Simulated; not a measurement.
# Vibrational spectrum of crystalline KBr

KBr in the cubic space group Fm3̄m; a = 6.370 Å. The plot shows phonons computed with LDA by linear response on a 4 × 4 × 4 mesh of wavevectors (a plane-wave cutoff of 980 eV and 8 × 8 × 8 k-points), at the computed lattice constants. The density of states is smoothed a little.

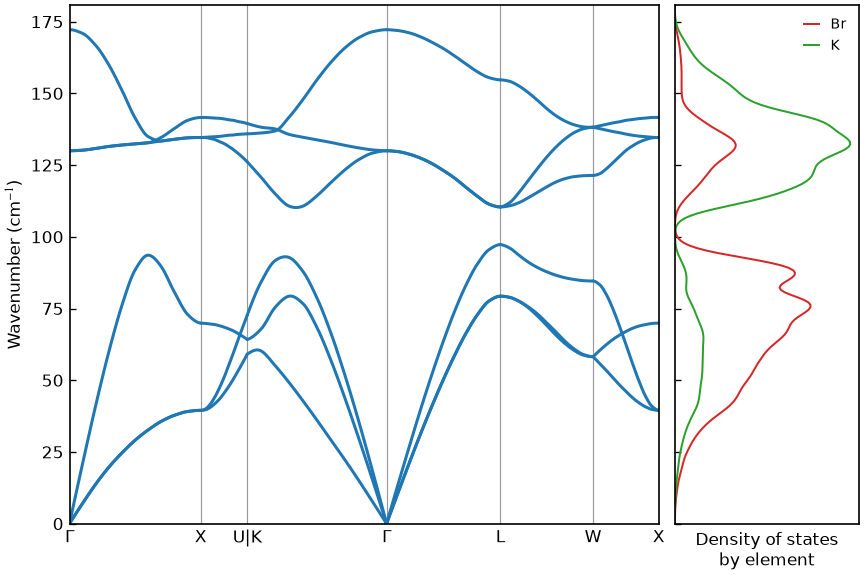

## Questions

1. What is the widest gap in the spectrum on these lines?
2. What is the highest frequency on the path, in cm⁻¹ and in meV?
3. Which of the acoustic branches coincide along a line from Γ?
4. What do the slopes of the acoustic branches at Γ tell?

## Answers

1. It runs from 97.3 to 110 cm⁻¹, with three branches below it.
2. 172 cm⁻¹, which is 21.4 meV.
3. Along Γ–X, for example, the two lowest branches coincide: they are the transverse acoustic pair, which reaches 39.5 cm⁻¹ at X.
4. The slopes of the acoustic branches next to Γ give speeds of sound towards X of 1.4 km/s for the two transverse waves and 4.0 km/s for the longitudinal one.

Close to Γ the long-range electric field of the longitudinal optical vibrations matters: towards X the highest mode starts at 172 cm⁻¹, while without that field no zone-centre mode would lie above 130 cm⁻¹.

Cost of the run (DFPT phonons, LDA, KBr, 2 atoms, k-mesh 8×8×8, cutoff 979.6 eV, q-mesh 4×4×4): 2.1 min of wall time on 4 threads of Arm Neoverse V2, shared host.
